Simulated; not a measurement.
**Single-point calculation, with input and output: CaClF**

System: CaClF (P4/nmm, 6 atoms in the cell).
Method: DFT, r2SCAN, plane waves, PAW, no spin polarisation.

The structure derives from an entry of the Crystallography Open Database. The geometry comes from this level: r2SCAN. It belongs to a series of runs on one base structure; here: volume -6%. Figures and captions count atoms from 1; the log counts them from 0 in places.

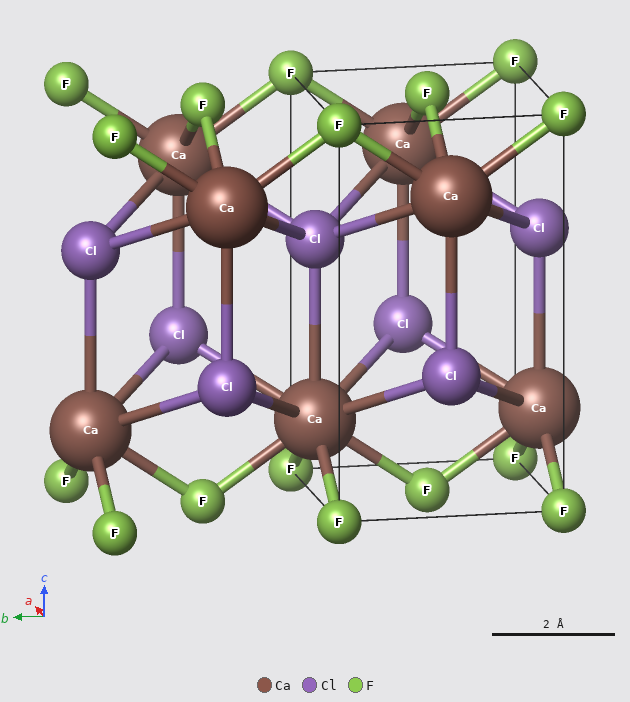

The structure (ball-and-stick view of the cell of the calculation, repeated 1 × 2 × 1, seen at an oblique angle). An atom can appear more than once, as a periodic image.

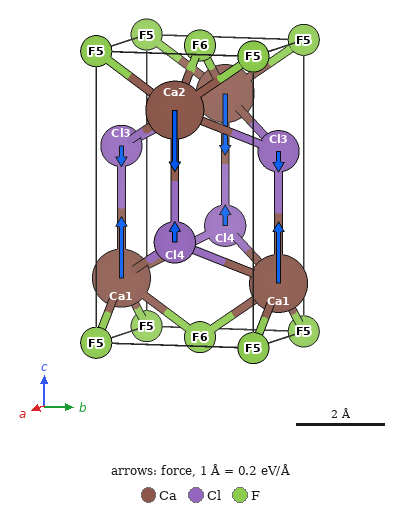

Forces on the atoms as blue arrows (ball-and-stick view of the cell of the calculation, seen slightly off an axis; atoms are numbered from 1 in the order of the input). The largest act on Ca1, Ca2 (0.29 eV/Å); Cl3, Cl4 (0.10 eV/Å). The geometry is not a stationary point of this energy.

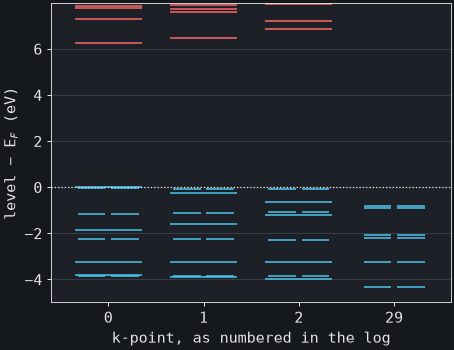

Kohn–Sham levels near the Fermi level (dotted) at the few k-points that the log prints; levels within 0.02 eV of each other stand side by side. Among these points the highest filled and lowest empty levels are 6.27 eV apart, which is the gap on the mesh.

The input that produced these results follows, with the program's output.

Input
```yaml
crystal:
  lattice:
    - [3.7881788342, 0.0, 0.0]
    - [0.0, 3.7881788342, 0.0]
    - [0.0, 0.0, 6.7323901344]
  atoms:
    - { symbol: Ca, position: [0.5, 0.0, 0.1932088947] }
    - { symbol: Ca, position: [0.0, 0.5, 0.8067911053] }
    - { symbol: Cl, position: [0.5, 0.0, 0.6465637766] }
    - { symbol: Cl, position: [0.0, 0.5, 0.3534362234] }
    - { symbol: F, position: [0.0, 0.0, 0.0] }
    - { symbol: F, position: [0.5, 0.5, 0.0] }
kpoints:
  mp_grid: { grid: [6, 6, 4] }
hamiltonian:
  xc: r2scan
scf:
  occupations: { method: fixed }
  n_extra_bands: 5
output:
  forces: true
  stress: true
  eigenvalues: true
```

Launched with:
```bash
dft run input.yaml --threads 2 --pin off --max-ram 3686MiB --backend cpu --events-out ev --progress --plain --runs-dir out
```

Log
```
scf.n_extra_bands = 5 over 24 filled bands (N_el = 48.0): the run solves 29 bands
Engine: dft, aarch64-unknown-linux-gnu
Pseudopotentials: kind: paw
Pseudopotential: Ca, paw, valence charge 10, recommended cutoff 500 eV (meta_gga), Ca.paw
Pseudopotential: Cl, paw, valence charge 7, recommended cutoff 500 eV (meta_gga), Cl.paw
Pseudopotential: F, paw, valence charge 7, recommended cutoff 500 eV (meta_gga), F.paw
Functional definition: r2SCAN
  parameter k0 = 0.174
  parameter k1 = 0.065
  parameter a1 = 4.9479
  exchange = r2scan_x(k0 = k0, k1 = k1, a1 = a1)
  correlation = r2scan_c
Crystal: 6 atoms, lattice volume = 96.612 Å³
Basis set: ecut = 500 eV, 2433 PW (Γ), exchange–correlation on 120×120×200 points (64 copies of the dense FFT grid, shifted against one another)
Bands: 29, of which v1, the nominal top of the filled ones, is band 24 counted from 1 (23 counted from 0)
Symmetry: 16 space group operations
Space group: P4/nmm (ITA 129), of the structure as read, at distance tolerance 4.6e-5 Å
k-points: 30 of 144
Non-local potential: Ca, projectors of the file, l = 0: 3, l = 1: 2, l = 2: 2
Non-local potential: Cl, projectors of the file, l = 0: 2, l = 1: 2, l = 2: 2
Non-local potential: F, projectors of the file, l = 0: 2, l = 1: 2, l = 2: 1
PAW form: soft (Blöchl's): semilocal exchange-correlation on the pseudo side does not see the compensation charge
PAW frozen core: Ca, regenerated for the run's functional (the file was generated under x = pbe(κ = 0.804, μ = 0.2195149727645171), c = pbe(β = 0.06672455060314922))
PAW frozen core: Cl, regenerated for the run's functional (the file was generated under x = pbe(κ = 0.804, μ = 0.2195149727645171), c = pbe(β = 0.06672455060314922))
PAW frozen core: F, regenerated for the run's functional (the file was generated under x = pbe(κ = 0.804, μ = 0.2195149727645171), c = pbe(β = 0.06672455060314922))
PAW one-centre angular grid: Ca, 302 points (default); XC on 160 Gauss nodes
PAW one-centre angular grid: Cl, 302 points (default); XC on 160 Gauss nodes
PAW one-centre angular grid: F, 302 points (default); XC on 160 Gauss nodes
Initial density: superposition of atomic densities (neutral atoms: chi_scale 0, normalization atom), corrected by the library's trained network
Initial wavefunctions: pseudopotential atomic-orbital guess
Functional: x = r2scan, c = r2scan; τ floored in thin density (d = 2e-4 eV/Å³)
SCF iter   1: F=—  HF=-7445.012115 eV  |F-HF|=—  |Δ(HF+E_count)|=         —  Δρ=8.05e-3  dr2=5.36e-2  dr2_τ=8.88e-2  ethr=1.77e-3  ⟨swp⟩=6.4  Hψ=3534  notcnv=0  defer=79
preconditioner: auto → Resta (q_TF=auto, 2.428 Å⁻¹)  ε∞=2.9  [insulator: Δε(μ)=6.354 eV  Ē_g=17.970 eV  n_scr=20 (ndim 8)  ℏωp=25.1 eV  f_vac=0.000  ε∞_Penn≈2.9]
SCF iter   2: F=—  HF=-7445.129874 eV  |F-HF|=—  |Δ(HF+E_count)|=   1.18e-1  Δρ=3.61e-3  dr2=7.31e-3  dr2_τ=8.72e-4  ethr=1.12e-4  ⟨swp⟩=3.2  Hψ=1929  notcnv=0  defer=89
SCF iter   3: F=—  HF=-7445.128192 eV  |F-HF|=—  |Δ(HF+E_count)|=   1.68e-3  Δρ=1.16e-3  dr2=9.74e-4  dr2_τ=8.99e-5  ethr=1.52e-5  ⟨swp⟩=3.6  Hψ=1611  notcnv=0  defer=91
SCF iter   4: F=—  HF=-7445.128039 eV  |F-HF|=—  |Δ(HF+E_count)|=   1.53e-4  Δρ=2.69e-4  dr2=4.09e-5  dr2_τ=7.44e-6  ethr=2.03e-6  ⟨swp⟩=2.7  Hψ=1486  notcnv=0  defer=90
SCF iter   5: F=—  HF=-7445.128048 eV  |F-HF|=—  |Δ(HF+E_count)|=   8.80e-6  Δρ=4.57e-5  dr2=1.44e-6  dr2_τ=1.75e-7  ethr=8.52e-8  ⟨swp⟩=2.9  Hψ=1782  notcnv=0  defer=89
SCF iter   6: F=-7445.128048 eV  HF=-7445.128048 eV  |F-HF|=2.49e-8  |Δ(HF+E_count)|=   4.04e-7  Δρ=9.49e-6  dr2=8.03e-8  dr2_τ=7.95e-9  ethr=2.08e-10  ⟨swp⟩=11.9  Hψ=6467  notcnv=0
SCF 1 converged in 6 iterations: F = -7445.128048 eV  dr2 = 8.03e-8
  greatest PAW one-centre occupation: 0.995 electrons in one spin orbital (limit 2), on the Ca atom at site 1 (counted from 0), in its partial waves of l = 0
SCF converged after 6 iterations
Free energy (F): -7445.128048 eV
Harris-Foulkes:  -7445.128048 eV  (|F-HF|=2.49e-8)
Internal energy: -7445.128048 eV  (E = F + TS)
E sigma→0 (E₀):  -7445.128048 eV
Fermi energy:    5.117681 eV
--- Per-component energies (eV) ---
  E_band       = -336.793826
  E_kinetic    = 1302.809244
  E_local      = -3190.986842  (includes V_loc(G=0)·N_el)
  E_nonlocal   = 328.301512
  E_hartree    = 1159.109416
  E_xc         = -646.027286
  E_vxc        = -896.682513  (∫ρ·V_xc dr)
  E_paw        = -3467.208942  (= ΣΔE_a)
  E_vpaw       = -252.472563  (= ΣTr[D̂ρ^β])
  E_aug_tail   = 0.002144  (compensation charges beyond the density's cutoff)
  E_vtau       = 54.003548  (kinetic-family band-sum trace: ∫τ·v_τ [+ j·A + Jᵃ·Aᵃ] dr)
  E_ewald      = -2930.350365
  E_core_change = -0.776927  (= ΣΔE_core)
  E_smearing   = -0.000000  (= −TS)
  E_closure    = 0.000000  (closes the sum)
  Σ components = -7445.128048   (vs F -7445.128048, Δ=0.00e0)
--- Forces (eV/Å), atoms counted from 1 ---
  atom   1  Ca     0.00000000     0.00000000     0.28797669
  atom   2  Ca     0.00000000     0.00000000    -0.28797669
  atom   3  Cl     0.00000000     0.00000000    -0.09976757
  atom   4  Cl     0.00000000     0.00000000     0.09976757
  atom   5  F      0.00000000     0.00000000     0.00000000
  atom   6  F      0.00000000     0.00000000     0.00000000
  max |Σ_I F_I| component: 1.39e-17 eV/Å
--- Stress (GPa, compression-positive) ---
        4.932514       0.000000       0.000000
        0.000000       4.932514       0.000000
        0.000000       0.000000       4.598874
  P = ⅓ Tr σ = 4.8213 GPa (48.213 kbar)
--- Band table (eV; the first three rows and the last of 30) ---
  k-point 0: bands = ["-34.0201", "-33.9848", "-18.1195", "-17.2707", "-14.1653", "-14.1653", "-14.1173", "-14.0873", "-14.0873", "-13.7858", "-8.6423", "-7.9707", "1.2488", "1.2488", "1.3170", "1.8908", "2.8903", "2.8903", "3.2725", "3.9459", "3.9459", "5.0816", "5.0816", "5.1177", "11.3853", "12.3993", "12.9099", "12.9779", "13.1471"]
  k-point 1: bands = ["-34.0198", "-33.9851", "-18.1196", "-17.2707", "-14.1643", "-14.1643", "-14.1363", "-14.0883", "-14.0883", "-13.7644", "-8.6634", "-7.9454", "1.2116", "1.2480", "1.2480", "1.8889", "2.8633", "2.8633", "3.5292", "4.0023", "4.0023", "4.8617", "5.0582", "5.0582", "11.5850", "12.7358", "12.8338", "13.0242", "13.3353"]
  k-point 2: bands = ["-34.0196", "-33.9854", "-18.1196", "-17.2707", "-14.1633", "-14.1633", "-14.1533", "-14.0893", "-14.0893", "-13.7449", "-8.6832", "-7.9213", "1.1176", "1.2472", "1.2472", "1.8871", "2.8382", "2.8382", "3.9177", "4.0589", "4.0589", "4.4665", "5.0325", "5.0325", "11.9865", "12.3282", "13.0843", "13.1248", "13.4580"]
  k-point 29: bands = ["-33.9786", "-33.9786", "-17.9317", "-17.9317", "-14.2078", "-14.2078", "-14.1811", "-14.1811", "-13.6938", "-13.6938", "-8.0768", "-8.0768", "0.8093", "0.8093", "1.8819", "1.8819", "2.8939", "2.8939", "3.0533", "3.0533", "4.2321", "4.2321", "4.3198", "4.3198", "13.7457", "13.7457", "13.8355", "13.8355", "14.0309"]
```

Results in brief

```csv
quantity,value
outcome,converged
space group (tolerance 0.01 Å),P4/nmm (129)
electrons treated,48
free energy,−7445.1280 eV
Fermi energy,5.118 eV
gap on the k-point mesh,6.27 eV
pressure,4.82 GPa
largest force (length of the vector),0.288 eV/Å
hardware,"2 threads of Arm Neoverse V1, 24 GiB of memory available, shared host"
wall time,8 s (CPU time 16 s)
peak memory,0.57 GiB
```
